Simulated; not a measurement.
# Zn3ReSb4: one candidate of a structure search, part 2 of 3

The task: take a trial cell of Zn3ReSb4 to zero force and stress.

DFT PBE, scalar-relativistic, plane waves, PAW.

## 3. Rough relaxation on the coarse mesh

input.yaml reads:

```yaml
crystal:
  lattice:
    - [5.27431137, 0.0, 0.0]
    - [0.0, 5.27431137, 0.0]
    - [0.0, 0.0, 5.27431137]
  atoms:
    - { symbol: Zn, position: [0.0, 0.5, 0.5] }
    - { symbol: Zn, position: [0.5, 0.0, 0.5] }
    - { symbol: Zn, position: [0.5, 0.5, 0.0] }
    - { symbol: Re, position: [0.0, 0.0, 0.0] }
    - { symbol: Sb, position: [0.5, 0.0, 0.0] }
    - { symbol: Sb, position: [0.5, 0.5, 0.5] }
    - { symbol: Sb, position: [0.0, 0.0, 0.5] }
    - { symbol: Sb, position: [0.0, 0.5, 0.0] }
basis:
  ecutwfc: 420
kpoints:
  mp_grid: { grid: [4, 4, 4] }
hamiltonian:
  xc: pbe
scf:
  occupations: { method: gaussian, width: 0.1 }
  lower_state_search: "off"
output:
  forces: true
  stress: true
  eigenvalues: true
relax:
  adjacent_minimum: "off"
  f_tol: 0.04
  max_steps: 70
  cell: { stress_tol: 0.4 }
```

Run with:

```bash
$ dft run input.yaml --threads 1 --pin off --max-ram 2048MiB --backend cpu --events-out ev --progress --plain --runs-dir out
```

What it wrote:

```text
Warning: RAYON_NUM_THREADS=1 ignored (pool sized by the plan → 1); use --threads N
Engine: dft, aarch64-unknown-linux-gnu
Pseudopotentials: kind: paw
Pseudopotential: Zn, paw, valence charge 12, recommended cutoff 420 eV (normal), Zn.paw
Pseudopotential: Re, paw, valence charge 15, recommended cutoff 420 eV (normal), Re.paw
Pseudopotential: Sb, paw, valence charge 15, recommended cutoff 420 eV (normal), Sb.paw
Functional definition: PBE
  parameter kappa = 0.804
  parameter beta = 0.06672455060314922
  exchange = pbe_x(kappa = kappa, mu = beta*pi^2/3)
  correlation = pbe_c(beta = beta)
Crystal: 8 atoms, lattice volume = 146.723 Å³
Basis set: ecut = 420 eV, 2897 PW (Γ), exchange–correlation on 72×72×72 points (8 copies of the dense FFT grid, shifted against one another)
Bands: 67, of which v1, the nominal top of the filled ones, is band 56 counted from 1 (55 counted from 0)
Symmetry: 48 space group operations
Space group: Pm-3m (ITA 221), of the structure as read, at distance tolerance 5.3e-5 Å
k-points: 10 of 64
Non-local potential: Zn, projectors of the file, l = 0: 2, l = 1: 2, l = 2: 3, l = 3: 1
Non-local potential: Re, projectors of the file, l = 0: 3, l = 1: 2, l = 2: 2, l = 3: 1
Non-local potential: Sb, projectors of the file, l = 0: 2, l = 1: 2, l = 2: 2, l = 3: 2
PAW form: soft (Blöchl's): semilocal exchange-correlation on the pseudo side does not see the compensation charge
PAW one-centre angular grid: Zn, 590 points (default); XC on 64 Gauss nodes
PAW one-centre angular grid: Re, 590 points (default); XC on 64 Gauss nodes
PAW one-centre angular grid: Sb, 590 points (default); XC on 64 Gauss nodes
Initial density: superposition of atomic densities (neutral atoms: chi_scale 0, normalization atom), corrected by the library's trained network
Initial wavefunctions: pseudopotential atomic-orbital guess
Functional: x = pbe(κ = 0.804, μ = 0.2195149727645171), c = pbe(β = 0.06672455060314922)
SCF iter   1: F=—  HF=-46758.490291 eV  |F-HF|=—  |Δ(HF+E_count)|=         —  Δρ=7.12e-3  dr2=1.94e-1  ethr=1.77e-3  ⟨swp⟩=7.1  Hψ=2834  notcnv=0  defer=8
preconditioner: auto → Kerker (q_TF=auto, 2.604 Å⁻¹)  [metal: Δε(μ)=0.016 eV  Ē_g=18.650 eV  σ=0.100 eV  W_gap=0.09  n_scr=32 (ndim 8)  ℏωp=31.1 eV  f_vac=0.000  D(μ)=6.83/eV (n_scr^D=56)]
SCF iter   2: F=—  HF=-46758.475668 eV  |F-HF|=—  |Δ(HF+E_count)|=   1.46e-2  Δρ=4.14e-3  dr2=7.11e-2  ethr=1.75e-4  ⟨swp⟩=1.1  Hψ=785  notcnv=0  defer=8
SCF iter   3: F=—  HF=-46758.466806 eV  |F-HF|=—  |Δ(HF+E_count)|=   8.86e-3  Δρ=6.81e-4  dr2=6.03e-4  ethr=6.40e-5  ⟨swp⟩=2.0  Hψ=684  notcnv=0  defer=8
SCF iter   4: F=—  HF=-46758.466880 eV  |F-HF|=—  |Δ(HF+E_count)|=   7.44e-5  Δρ=5.20e-4  dr2=2.19e-4  ethr=5.43e-7  ⟨swp⟩=2.0  Hψ=1163  notcnv=0  defer=8
SCF iter   5: F=—  HF=-46758.466751 eV  |F-HF|=—  |Δ(HF+E_count)|=   1.30e-4  Δρ=9.97e-5  dr2=2.53e-5  ethr=1.98e-7  ⟨swp⟩=2.0  Hψ=904  notcnv=0  defer=8
SCF iter   6: F=—  HF=-46758.466736 eV  |F-HF|=—  |Δ(HF+E_count)|=   1.51e-5  Δρ=3.97e-5  dr2=2.42e-6  ethr=2.28e-8  ⟨swp⟩=2.0  Hψ=909  notcnv=0  defer=8
SCF iter   7: F=—  HF=-46758.466736 eV  |F-HF|=—  |Δ(HF+E_count)|=   4.55e-7  Δρ=1.11e-5  dr2=2.80e-7  ethr=2.18e-9  ⟨swp⟩=2.0  Hψ=930  notcnv=0  defer=8
SCF iter   8: F=-46758.466736 eV  HF=-46758.466736 eV  |F-HF|=1.05e-8  |Δ(HF+E_count)|=   1.10e-8  Δρ=2.42e-6  dr2=1.57e-8  ethr=9.01e-11  ⟨swp⟩=9.8  Hψ=2753  notcnv=0
SCF 1 converged in 8 iterations: F = -46758.466736 eV  dr2 = 1.57e-8
relax step   1: F+E_penalty+E_count = -46758.46673603 eV  Δ(F+E_penalty+E_count) = +0.000e0 eV  max|allowed force component| = 5.479e-29 eV/Å  Δτ_max = 0.0000 Å  P = +21.725 GPa  Ω = 146.723 Å³  (8 SCF iters, dr2 threshold 1.00e-7 eV, accepted)
Crystal: 8 atoms, lattice volume = 169.244 Å³
Basis set: ecut = 420 eV, 3287 PW (Γ), exchange–correlation on 72×72×72 points (8 copies of the dense FFT grid, shifted against one another)
Initial density: handed on by an earlier stage of this run
Initial wavefunctions: those handed on with the density
iter 1 solved again at ethr=1.46e-3 eV; its pass at ethr=3.10e-3 eV (dr2=1.63e0 eV) is discarded
SCF iter   1: F=—  HF=-46760.170326 eV  |F-HF|=—  |Δ(HF+E_count)|=         —  Δρ=1.83e-2  dr2=1.65e0  ethr=1.46e-3  ⟨swp⟩=1.4  Hψ=3849  notcnv=0
preconditioner: auto → Kerker (q_TF=auto, 2.543 Å⁻¹)  [metal: Δε(μ)=0.016 eV  Ē_g=9.111 eV  σ=0.100 eV  W_gap=0.09  n_scr=56 (ndim 8)  ℏωp=22.7 eV  f_vac=0.000  D(μ)=8.75/eV (n_scr^D=80)]
SCF iter   2: F=—  HF=-46760.075818 eV  |F-HF|=—  |Δ(HF+E_count)|=   9.45e-2  Δρ=9.17e-3  dr2=5.15e-1  ethr=1.46e-3  ⟨swp⟩=1.8  Hψ=698  notcnv=0
SCF iter   3: F=—  HF=-46760.043784 eV  |F-HF|=—  |Δ(HF+E_count)|=   3.20e-2  Δρ=5.14e-3  dr2=5.94e-2  ethr=4.64e-4  ⟨swp⟩=2.0  Hψ=1113  notcnv=0  defer=20
SCF iter   4: F=—  HF=-46760.025304 eV  |F-HF|=—  |Δ(HF+E_count)|=   1.85e-2  Δρ=1.13e-3  dr2=4.12e-3  ethr=5.35e-5  ⟨swp⟩=2.0  Hψ=863  notcnv=0  defer=20
SCF iter   5: F=—  HF=-46760.026205 eV  |F-HF|=—  |Δ(HF+E_count)|=   9.02e-4  Δρ=7.21e-4  dr2=1.68e-3  ethr=3.71e-6  ⟨swp⟩=2.1  Hψ=1098  notcnv=0  defer=4
SCF iter   6: F=—  HF=-46760.026020 eV  |F-HF|=—  |Δ(HF+E_count)|=   1.86e-4  Δρ=1.66e-4  dr2=9.70e-5  ethr=1.51e-6  ⟨swp⟩=2.0  Hψ=795  notcnv=0  defer=4
SCF iter   7: F=—  HF=-46760.025983 eV  |F-HF|=—  |Δ(HF+E_count)|=   3.69e-5  Δρ=5.49e-5  dr2=9.11e-6  ethr=8.74e-8  ⟨swp⟩=2.0  Hψ=941  notcnv=0  defer=4
SCF iter   8: F=-46760.025982 eV  HF=-46760.025982 eV  |F-HF|=3.38e-7  |Δ(HF+E_count)|=   6.97e-7  Δρ=1.09e-5  dr2=4.54e-7  ethr=7.21e-10  ⟨swp⟩=9.7  Hψ=3617  notcnv=0
SCF 2 converged in 8 iterations: F = -46760.025982 eV  dr2 = 4.54e-7
relax step   2: F+E_penalty+E_count = -46760.02598172 eV  Δ(F+E_penalty+E_count) = -1.559e0 eV  max|allowed force component| = 3.346e-29 eV/Å  Δτ_max = 0.0000 Å  P = +3.025 GPa  Ω = 169.244 Å³  energy of the carried Pulay correction = -1.274e-2 eV  (8 SCF iters, dr2 threshold 8.00e-7 eV, accepted)
Crystal: 8 atoms, lattice volume = 173.549 Å³
Basis set: ecut = 420 eV, 3407 PW (Γ), exchange–correlation on 72×72×72 points (8 copies of the dense FFT grid, shifted against one another)
iter 1 solved again at ethr=2.62e-5 eV; its pass at ethr=3.10e-3 eV (dr2=2.91e-2 eV) is discarded
SCF iter   1: F=—  HF=-46760.077047 eV  |F-HF|=—  |Δ(HF+E_count)|=         —  Δρ=2.40e-3  dr2=2.92e-2  ethr=2.62e-5  ⟨swp⟩=1.4  Hψ=3595  notcnv=0
preconditioner: auto → Kerker (q_TF=auto, 2.532 Å⁻¹)  [metal: Δε(μ)=0.022 eV  Ē_g=8.852 eV  σ=0.100 eV  W_gap=0.12  n_scr=56 (ndim 8)  ℏωp=22.4 eV  f_vac=0.000  D(μ)=6.85/eV (n_scr^D=56)]
SCF iter   2: F=—  HF=-46760.075155 eV  |F-HF|=—  |Δ(HF+E_count)|=   1.89e-3  Δρ=1.18e-3  dr2=8.96e-3  ethr=2.62e-5  ⟨swp⟩=1.0  Hψ=670  notcnv=0
SCF iter   3: F=—  HF=-46760.074596 eV  |F-HF|=—  |Δ(HF+E_count)|=   5.58e-4  Δρ=7.14e-4  dr2=8.02e-4  ethr=8.07e-6  ⟨swp⟩=2.0  Hψ=888  notcnv=0
SCF iter   4: F=—  HF=-46760.074240 eV  |F-HF|=—  |Δ(HF+E_count)|=   3.57e-4  Δρ=1.65e-4  dr2=4.06e-5  ethr=7.23e-7  ⟨swp⟩=2.0  Hψ=942  notcnv=0
SCF iter   5: F=—  HF=-46760.074159 eV  |F-HF|=—  |Δ(HF+E_count)|=   8.01e-5  Δρ=6.38e-5  dr2=1.34e-5  ethr=3.66e-8  ⟨swp⟩=2.1  Hψ=1221  notcnv=0
SCF iter   6: F=-46760.074159 eV  HF=-46760.074159 eV  |F-HF|=1.05e-7  |Δ(HF+E_count)|=   8.16e-7  Δρ=1.54e-5  dr2=6.13e-7  ethr=7.21e-10  ⟨swp⟩=5.6  Hψ=3231  notcnv=0
SCF 3 converged in 6 iterations: F = -46760.074159 eV  dr2 = 6.13e-7
relax step   3: F+E_penalty+E_count = -46760.07415878 eV  Δ(F+E_penalty+E_count) = -4.818e-2 eV  max|allowed force component| = 1.137e-29 eV/Å  Δτ_max = 0.0000 Å  P = +0.772 GPa  Ω = 173.549 Å³  energy of the carried Pulay correction = -1.497e-2 eV  (6 SCF iters, dr2 threshold 8.00e-7 eV, accepted)
Crystal: 8 atoms, lattice volume = 175.222 Å³
iter 1 solved again at ethr=3.58e-6 eV; its pass at ethr=3.10e-3 eV (dr2=3.98e-3 eV) is discarded
SCF iter   1: F=—  HF=-46760.077608 eV  |F-HF|=—  |Δ(HF+E_count)|=         —  Δρ=8.64e-4  dr2=3.90e-3  ethr=3.58e-6  ⟨swp⟩=2.1  Hψ=2973  notcnv=0
preconditioner: auto → Kerker (q_TF=auto, 2.528 Å⁻¹)  [metal: Δε(μ)=0.017 eV  Ē_g=8.783 eV  σ=0.100 eV  W_gap=0.09  n_scr=56 (ndim 8)  ℏωp=22.3 eV  f_vac=0.000  D(μ)=6.80/eV (n_scr^D=56)]
SCF iter   2: F=—  HF=-46760.077368 eV  |F-HF|=—  |Δ(HF+E_count)|=   2.40e-4  Δρ=4.40e-4  dr2=1.24e-3  ethr=3.51e-6  ⟨swp⟩=1.0  Hψ=670  notcnv=0
SCF iter   3: F=—  HF=-46760.077281 eV  |F-HF|=—  |Δ(HF+E_count)|=   8.67e-5  Δρ=2.34e-4  dr2=8.01e-5  ethr=1.12e-6  ⟨swp⟩=2.0  Hψ=886  notcnv=0
SCF iter   4: F=—  HF=-46760.077149 eV  |F-HF|=—  |Δ(HF+E_count)|=   1.32e-4  Δρ=6.46e-5  dr2=6.19e-6  ethr=7.22e-8  ⟨swp⟩=2.0  Hψ=1035  notcnv=0
SCF iter   5: F=—  HF=-46760.077151 eV  |F-HF|=—  |Δ(HF+E_count)|=   1.85e-6  Δρ=2.16e-5  dr2=2.68e-6  ethr=5.58e-9  ⟨swp⟩=2.0  Hψ=1217  notcnv=0
SCF iter   6: F=-46760.077151 eV  HF=-46760.077151 eV  |F-HF|=1.33e-9  |Δ(HF+E_count)|=   2.34e-8  Δρ=5.91e-6  dr2=1.02e-7  ethr=7.21e-10  ⟨swp⟩=3.8  Hψ=2567  notcnv=0
SCF 4 converged in 6 iterations: F = -46760.077151 eV  dr2 = 1.02e-7
relax step   4: F+E_penalty+E_count = -46760.07715133 eV  Δ(F+E_penalty+E_count) = -2.993e-3 eV  max|allowed force component| = 2.283e-29 eV/Å  Δτ_max = 0.0000 Å  P = -0.030 GPa  Ω = 175.222 Å³  energy of the carried Pulay correction = -1.582e-2 eV  (6 SCF iters, dr2 threshold 8.00e-7 eV, accepted)
Basis set: ecut = 420 eV, 3407 PW (Γ), exchange–correlation on 80×80×80 points (8 copies of the dense FFT grid, shifted against one another)
Initial wavefunctions: pseudopotential atomic-orbital guess (no wavefunctions were taken with the density)
iter 1 solved again at ethr=5.43e-7 eV; its pass at ethr=3.10e-3 eV (dr2=6.02e-4 eV) is discarded
SCF iter   1: F=—  HF=-46760.080580 eV  |F-HF|=—  |Δ(HF+E_count)|=         —  Δρ=1.02e-3  dr2=5.01e-5  ethr=5.43e-7  ⟨swp⟩=3.1  Hψ=4283  notcnv=0
preconditioner: auto → Kerker (q_TF=auto, 2.528 Å⁻¹)  [metal: Δε(μ)=0.021 eV  Ē_g=8.776 eV  σ=0.100 eV  W_gap=0.12  n_scr=56 (ndim 8)  ℏωp=22.3 eV  f_vac=0.000  D(μ)=6.77/eV (n_scr^D=56)]
SCF iter   2: F=—  HF=-46760.087682 eV  |F-HF|=—  |Δ(HF+E_count)|=   7.10e-3  Δρ=5.32e-4  dr2=2.76e-5  ethr=4.52e-8  ⟨swp⟩=2.0  Hψ=942  notcnv=0
SCF iter   3: F=—  HF=-46760.090040 eV  |F-HF|=—  |Δ(HF+E_count)|=   2.36e-3  Δρ=1.16e-4  dr2=9.79e-7  ethr=2.49e-8  ⟨swp⟩=2.0  Hψ=908  notcnv=0
SCF iter   4: F=—  HF=-46760.090155 eV  |F-HF|=—  |Δ(HF+E_count)|=   1.15e-4  Δρ=1.25e-5  dr2=1.78e-7  ethr=8.82e-10  ⟨swp⟩=2.0  Hψ=1175  notcnv=0
SCF iter   5: F=—  HF=-46760.090156 eV  |F-HF|=—  |Δ(HF+E_count)|=   7.92e-7  Δρ=4.21e-6  dr2=2.29e-8  ethr=1.60e-10  ⟨swp⟩=2.0  Hψ=844  notcnv=0
SCF iter   6: F=-46760.090156 eV  HF=-46760.090156 eV  |F-HF|=1.54e-8  |Δ(HF+E_count)|=   6.92e-8  Δρ=1.59e-6  dr2=2.45e-9  ethr=4.61e-12  ⟨swp⟩=6.2  Hψ=2524  notcnv=0
SCF 5 converged in 6 iterations: F = -46760.090156 eV  dr2 = 2.45e-9
relax step   5: F+E_penalty+E_count = -46760.09015565 eV  Δ(F+E_penalty+E_count) = -1.300e-2 eV  max|allowed force component| = 2.173e-29 eV/Å  Δτ_max = 0.0000 Å  P = -0.008 GPa  Ω = 175.222 Å³  stress off target by 7.81e-3 GPa  SCF on the basis re-selected at this cell (its energy is not comparable with the rows above)  (6 SCF iters)
basis re-selected at this cell: Δ(F+E_penalty+E_count) = -1.300e-2 eV, ΔP = +0.022 GPa vs the last step (what re-selecting the basis moved, of the pressure what is left beyond the Pulay correction that the steps carried, after the strain that the cell walked since its last selection, with what the two solves' SCF thresholds leave and, on support functions, any second-order correction that the steps lacked; it is no measure of the basis error at this ecutwfc). The dense FFT grid was sized anew with the basis: this SCF ran on 40×40×40 points, the steps before it on 36×36×36, so part of this shift can come from that change (see relax.cell in the input reference). This SCF's stress stands 7.81e-3 GPa from its target on what of the cell is left free (relax.cell.stress_tol is 4.00e-1 GPa) and its largest allowed force component is 2.17e-29 eV/Å (relax.f_tol is 4.00e-2 eV/Å): within both
SCF converged after 6 iterations
Free energy (F): -46760.090156 eV
Harris-Foulkes:  -46760.090156 eV  (|F-HF|=1.54e-8)
Internal energy: -46760.056305 eV  (E = F + TS)
E sigma→0 (E₀):  -46760.073230 eV
Entropy (-TS):   -0.033851 eV (-4.231 meV/atom)
Fermi energy:    11.659220 eV
--- Per-component energies (eV) ---
  E_band       = -642.373638
  E_kinetic    = 1758.443405
  E_local      = -11886.103106  (includes V_loc(G=0)·N_el)
  E_nonlocal   = 3337.196501
  E_hartree    = 5147.167276
  E_xc         = -1367.461566
  E_vxc        = -842.822765  (∫ρ·V_xc dr)
  E_paw        = -32439.432972  (= ΣΔE_a)
  E_vpaw       = -3303.424172  (= ΣTr[D̂ρ^β])
  E_aug_tail   = -0.001181  (compensation charges beyond the density's cutoff)
  E_ewald      = -11309.864662
  E_smearing   = -0.033851  (= −TS)
  E_closure    = 0.000000  (closes the sum)
  Σ components = -46760.090156   (vs F -46760.090156, Δ=0.00e0)
--- Forces (eV/Å), atoms counted from 1 ---
  atom   1  Zn    -0.00000000    -0.00000000     0.00000000
  atom   2  Zn     0.00000000    -0.00000000     0.00000000
  atom   3  Zn     0.00000000     0.00000000     0.00000000
  atom   4  Re     0.00000000    -0.00000000     0.00000000
  atom   5  Sb    -0.00000000    -0.00000000     0.00000000
  atom   6  Sb    -0.00000000     0.00000000     0.00000000
  atom   7  Sb     0.00000000    -0.00000000    -0.00000000
  atom   8  Sb     0.00000000     0.00000000    -0.00000000
  max |Σ_I F_I| component: 1.13e-29 eV/Å
--- Stress (GPa, compression-positive) ---
       -0.007812       0.000000      -0.000000
        0.000000      -0.007812      -0.000000
       -0.000000      -0.000000      -0.007812
  P = ⅓ Tr σ = -0.0078 GPa (-0.078 kbar)
--- Band table (eV; the first three rows and the last of 10) ---
  k-point 0: bands = ["-68.0554", "-29.9673", "-29.9673", "-29.9673", "-17.4359", "-17.4359", "-17.4244", "-17.4118", "-17.4118", "-17.4118", "-17.3506", "-17.3506", "-17.3311", "-17.3311", "-17.3311", "-17.3248", "-17.3199", "-17.3199", "-17.3199", "-17.3167", "-17.3167", "-17.2999", "-17.2999", "-17.2999", "-0.2590", "2.0265", "2.0265", "2.1431", "4.2905", "4.2905", "4.2905", "4.3345", "4.3345", "4.3406", "4.3748", "4.3748", "4.3748", "4.4561", "4.4561", "4.4561", "4.8089", "4.8089", "5.2666", "6.7733", "6.7733", "6.7733", "9.6380", "9.6380", "9.6380", "9.6830", "9.6830", "10.0791", "10.0791", "10.0791", "10.4571", "10.4571", "10.4571", "11.4802", "12.2548", "12.2548", "12.6366", "12.6366", "12.6366", "15.3267", "16.3706", "16.3706", "16.3706"]
  k-point 1: bands = ["-68.0554", "-29.9686", "-29.9673", "-29.9673", "-17.4354", "-17.4343", "-17.4255", "-17.4118", "-17.4112", "-17.4112", "-17.3504", "-17.3501", "-17.3316", "-17.3316", "-17.3310", "-17.3229", "-17.3201", "-17.3169", "-17.3169", "-17.3169", "-17.3132", "-17.3027", "-17.3027", "-17.2999", "0.0227", "1.6905", "2.1474", "2.2406", "4.2740", "4.2897", "4.2964", "4.2983", "4.2983", "4.3362", "4.3660", "4.3660", "4.3694", "4.4083", "4.4181", "4.4181", "4.4560", "4.7373", "5.1224", "7.0399", "7.0399", "7.5639", "7.9927", "8.4722", "8.9027", "8.9027", "10.0872", "10.0872", "10.4519", "10.4678", "10.9591", "10.9884", "10.9884", "11.5493", "12.3672", "12.3672", "12.7352", "12.9334", "14.0595", "16.3006", "17.0142", "17.3062", "17.3062"]
  k-point 2: bands = ["-68.0554", "-29.9699", "-29.9674", "-29.9674", "-17.4348", "-17.4321", "-17.4274", "-17.4117", "-17.4106", "-17.4106", "-17.3501", "-17.3496", "-17.3321", "-17.3321", "-17.3309", "-17.3221", "-17.3203", "-17.3170", "-17.3100", "-17.3100", "-17.3094", "-17.3094", "-17.3085", "-17.2999", "0.7703", "0.8120", "2.2902", "2.3925", "4.1694", "4.2023", "4.2070", "4.3032", "4.3170", "4.3170", "4.3375", "4.3502", "4.3502", "4.3630", "4.3785", "4.3785", "4.4560", "4.6678", "5.1642", "7.4165", "7.4552", "7.5330", "7.5330", "8.1476", "8.1476", "8.3766", "9.5668", "10.1591", "10.1591", "10.4786", "11.2094", "11.2094", "11.8242", "12.1840", "12.1840", "12.8026", "13.3352", "13.5978", "15.2620", "16.2261", "16.8876", "17.5686", "17.8094"]
  k-point 9: bands = ["-68.0554", "-29.9701", "-29.9701", "-29.9701", "-17.4307", "-17.4307", "-17.4307", "-17.4140", "-17.4095", "-17.4095", "-17.3480", "-17.3480", "-17.3334", "-17.3334", "-17.3334", "-17.3118", "-17.3118", "-17.3118", "-17.3076", "-17.3076", "-17.3076", "-17.3060", "-17.3060", "-17.3060", "2.0996", "2.1430", "2.1430", "2.1430", "4.0822", "4.0850", "4.0850", "4.0850", "4.1341", "4.1341", "4.1341", "4.1862", "4.1862", "4.1862", "4.3718", "4.3718", "4.4159", "4.4159", "4.4159", "5.2790", "5.2790", "5.2790", "6.0524", "8.4007", "8.4007", "10.6296", "10.6296", "10.6296", "12.7640", "12.7640", "12.7640", "13.5313", "13.5313", "13.5313", "15.2313", "15.2313", "15.2313", "15.2744", "15.2749", "15.2749", "15.2749", "15.3419", "15.3419"]
--- Relaxed structure (4 steps of the walk, 4 accepted, 1 SCFs on fresh bases) ---
  F+E_penalty+E_count = -46760.09015565 eV   max|allowed force component| = 2.173e-29 eV/Å   (the final SCF, on the basis selected at the relaxed cell)
  cell:  # Å, volume = 175.2219 Å³
    - [5.595808332415212, -4.052477591314809e-33, 1.9901276092001435e-33]
    - [-4.052477591314809e-33, 5.595808332415212, 0.0]
    - [3.0172902462066697e-33, 0.0, 5.595808332415212]
  atoms:
    - { symbol: Zn, position: [7.192516745446502e-46, 0.5, 0.5] }
    - { symbol: Zn, position: [0.5, 2.565854121688508e-49, 0.5] }
    - { symbol: Zn, position: [0.5, 0.5, -4.928578125410009e-47] }
    - { symbol: Re, position: [-2.050789162534617e-46, 2.560783778995188e-49, 5.189134412317429e-49] }
    - { symbol: Sb, position: [0.5, -1.3556262609587616e-47, -5.00341553729259e-48] }
    - { symbol: Sb, position: [0.5, 0.5, 0.5] }
    - { symbol: Sb, position: [9.202863449789448e-47, 8.239777885183728e-48, 0.5] }
    - { symbol: Sb, position: [1.394541715137704e-46, 0.5, -5.016163265240181e-48] }
```

Wall time 42 s (1 thread of Arm Neoverse V1, shared host); peak memory 0.49 GiB.

Step by step:

```
step  energy from step 1 (eV/cell)  largest force component (eV/Å)  pressure (GPa)  volume (Å³)
   1                        0.0000                          0.0000           21.73       146.72
   2                       -1.5592                          0.0000            3.03       169.24
   3                       -1.6074                          0.0000            0.77       173.55
   4                       -1.6104                          0.0000           -0.03       175.22
   5                       -1.6234                          0.0000           -0.01       175.22
```

Step 1 is the start. Step 5 repeats the geometry before it on a plane-wave basis chosen anew for that cell, so its energy need not be comparable with the rows above.

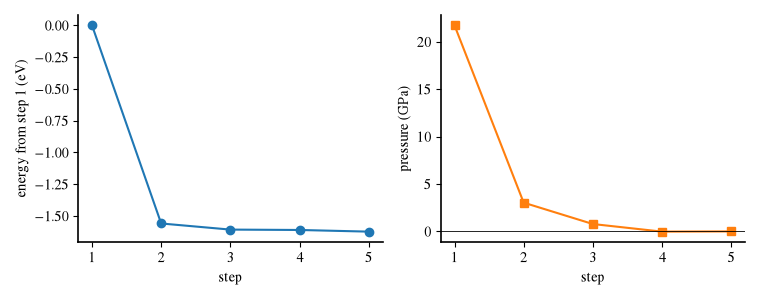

Energy and pressure along the relaxation.

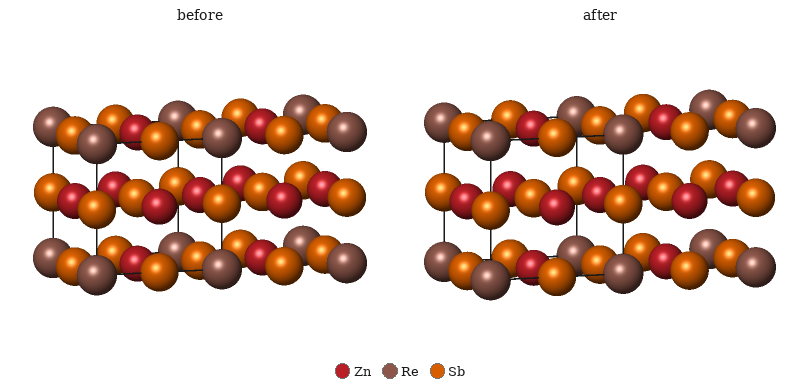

Before and after, at one scale.

|  | before | after | change |
| --- | --- | --- | --- |
| a (Å) | 5.274 | 5.596 | +6.1 % |
| b (Å) | 5.274 | 5.596 | +6.1 % |
| c (Å) | 5.274 | 5.596 | +6.1 % |
| volume (Å³/atom) | 18.34 | 21.90 | +19.4 % |
| shortest distance (Å) | 2.637 | 2.798 | +6.1 % |
| space group (0.01 Å) | Pm-3m | Pm-3m | same |

The run keeps the 48 symmetry operations of the start, so it could not have lowered the symmetry.

(Part 2 of 3 ends here.)
